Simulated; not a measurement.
# VCl₂O: electron bands by spin

VCl₂O (space group Immm, No. 71), a = 3.469 Å, b = 3.577 Å and c = 12.636 Å. Calculated with the r²SCAN+U functional (a plane-wave cutoff of 500 eV and 10 × 10 × 10 k-points). The cell of 4 atoms carries a moment of 1.00 μB. Zero is the Fermi level, the same for both spins.

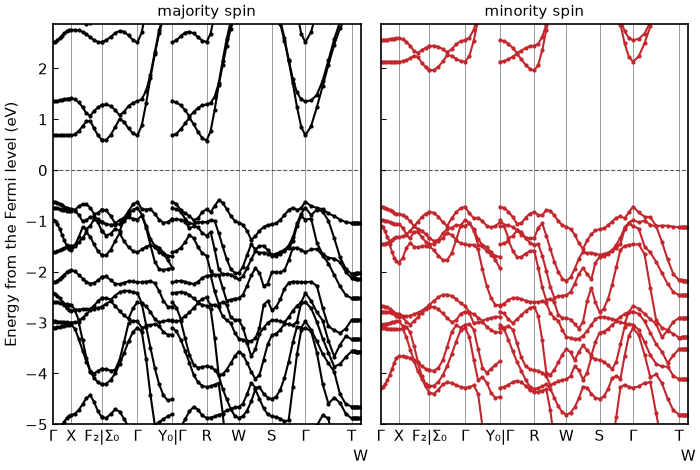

The majority spin has a gap of 1.17 eV at the Fermi level on these lines, from −0.59 to 0.58 eV. The minority spin has a gap of 2.68 eV at the Fermi level on these lines, from −0.72 to 1.96 eV. The bands are those of this one magnetic state; whether another order of the moments lies lower isn't tested here. The structure is taken as given: this run doesn't tell whether it is the form that the compound takes at room conditions.

What the underlying runs cost (r2SCAN+U, spin-polarised, VCl2O, 4 atoms, k-mesh 10×10×10, cutoff 500 eV), all on 2 threads of AMD EPYC 9R45 (Zen 5), shared host:

| run | dense mesh | wall time |
| --- | --- | --- |
| SCF | – | 32 s |
| SCF, dense-mesh levels and bands, from a saved state | 12×12×12 | 37 s |
